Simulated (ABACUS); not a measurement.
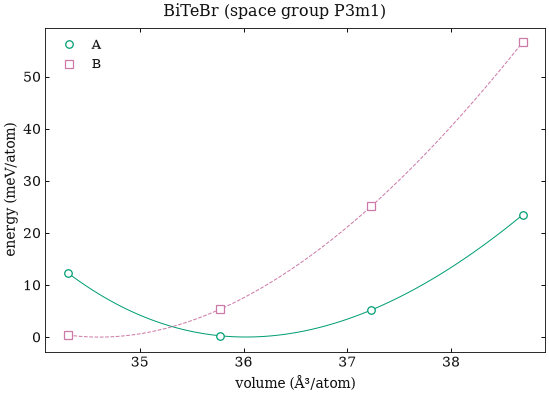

The plot gives the computed energy against volume, with one curve for each functional, for BiTeBr (space group P3m1). The labels are replaced by letters. In alphabetical order the cases are: LDA; r2SCAN.

Method: DFT in plane waves or numerical atomic orbitals with pseudopotentials, no spin polarisation; energies at scaled volumes of the given cell, shape and fractions fixed, counted from the fit's minimum, third-order Birch-Murnaghan fit (ABACUS 3.10.1). All runs: no spin polarisation.

- occupations: Fermi–Dirac
- smearing width: 0.05 eV

Question: Which letter stands for which functional?

Answer: A: r2SCAN; B: LDA.

Caveats: coarse k mesh (r2SCAN); spin-orbit coupling left out, heavy elements; shape and atomic fractions are frozen while scaling, which makes layered, chain and framework solids too stiff.

Cost: 9 of the runs behind this (ABACUS; inputs of 3 atoms) needed 14 s to 3.1 min of wall time each (median 60 s), on 4 MPI ranks of AMD EPYC 7571 or Intel Xeon Platinum 8488C (Sapphire Rapids). The hosts were shared, so the times are rough.
